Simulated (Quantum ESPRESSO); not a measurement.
# Ca₃PN: infrared lines

Ca₃PN, cubic, space group Pm3̄m (No. 221); a = 4.605 Å. Zone-centre modes computed with LDA in Quantum ESPRESSO (a plane-wave cutoff of 980 eV and 6 × 6 × 6 k-points), at the computed lattice constants. Each line is drawn with a width of 6 cm⁻¹, chosen for the plot; the lines are those of transverse modes, and the longitudinal ones of polar modes lie higher.

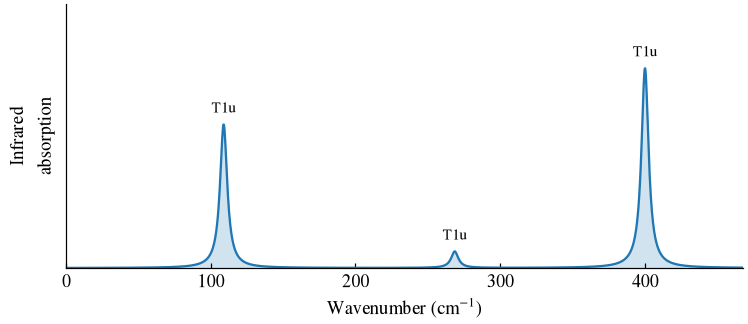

## Exercises

1. At which wavenumber is the strongest infrared line?
2. How many lines does the infrared spectrum show, counting those above 3 % of the strongest?

## Answers

1. 400.1 cm⁻¹.
2. Three, although there are 12 optical modes at the zone centre.

| frequency (cm⁻¹) | modes | symmetry | infrared (strongest = 100) |
| --- | --- | --- | --- |
| 107.4 | 3 | T2u | 0 |
| 108.9 | 3 | T1u | 72 |
| 268.6 | 3 | T1u | 8.3 |
| 400.1 | 3 | T1u | 100 |

Measured cost of this study's runs, whether or not they are used above (LDA, Ca3PN, 5 atoms, k-mesh 6×6×6, cutoff 72 Ry), on shared hosts:

| program | run | hardware | wall time |
| --- | --- | --- | --- |
| Quantum ESPRESSO's pw.x | SCF | 8 MPI ranks of Arm Neoverse V2 | 13 s |
| Quantum ESPRESSO's ph.x | phonons by linear response | 8 MPI ranks of Arm Neoverse V2 | 17 min |
| Quantum ESPRESSO's dynmat.x | zone-centre modes, IR and Raman | 1 thread of Arm Neoverse V2 | 0.47 s |

Each time is that of one step. Some steps read the files of earlier runs, which need not all be listed here.

[This study's Quantum ESPRESSO runs used a patched development version (8.0dev).]
